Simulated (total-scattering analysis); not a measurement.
# Aqueous NiBr₂ at different concentrations

Shown are three simulated samples of aqueous NiBr₂ at 300 K that differ in molality. The method: classical molecular dynamics, divalent ions of Li, Roberts, Chakravorty and Merz (J. Chem. Theory Comput. 9, 2733 (2013)); Joung-Cheatham ions (J. Phys. Chem. B 112, 9020 (2008)); SPC/E water (Berendsen, Grigera and Straatsma, J. Phys. Chem. 91, 6269 (1987)). Each curve is an average over some 12 ps.

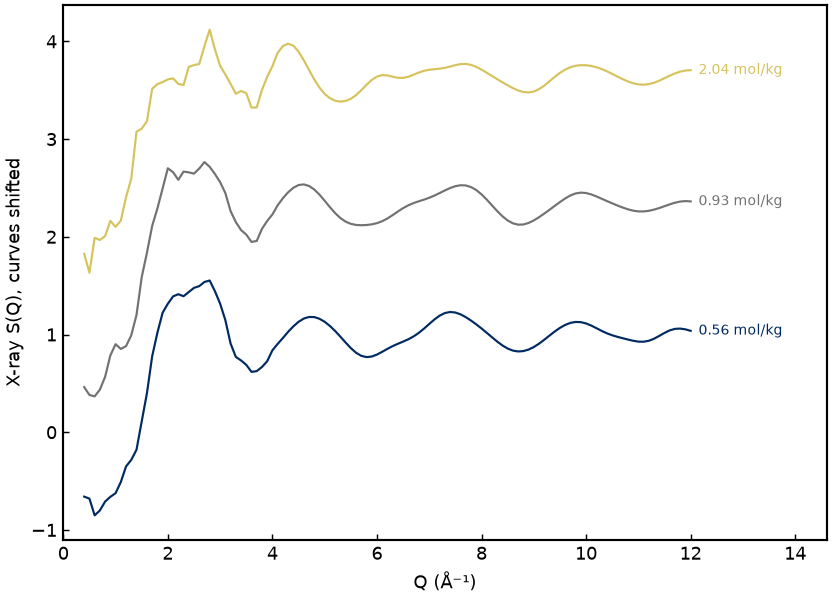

```
molality (mol/kg)  density (g/cm³)  highest peak of S(Q) (Å⁻¹)  S there
             0.56             1.10                        2.78     1.56
             0.93             1.17                        2.71     1.44
             2.04             1.31                        2.79     1.48
```

The density rises by 19 % from 0.56 mol/kg to 2.04 mol/kg. S(Q) may fall below zero in this (Faber–Ziman) form, because a smooth part from the difference between the atoms, ⟨f²⟩ − ⟨f⟩², is taken off first.

Measured cost of this study's runs, whether or not they are used above (LAMMPS, dynamics of 21800 steps in all), all on 1 thread of Arm Neoverse N1, shared host:

| formula | atoms | wall time |
| --- | --- | --- |
| NiH200Br2O100 | 909 | 2.3 min |
| NiH120Br2O60 | 915 | 2.3 min |
| Ni11H600Br22O300 | 933 | 2.2 min |
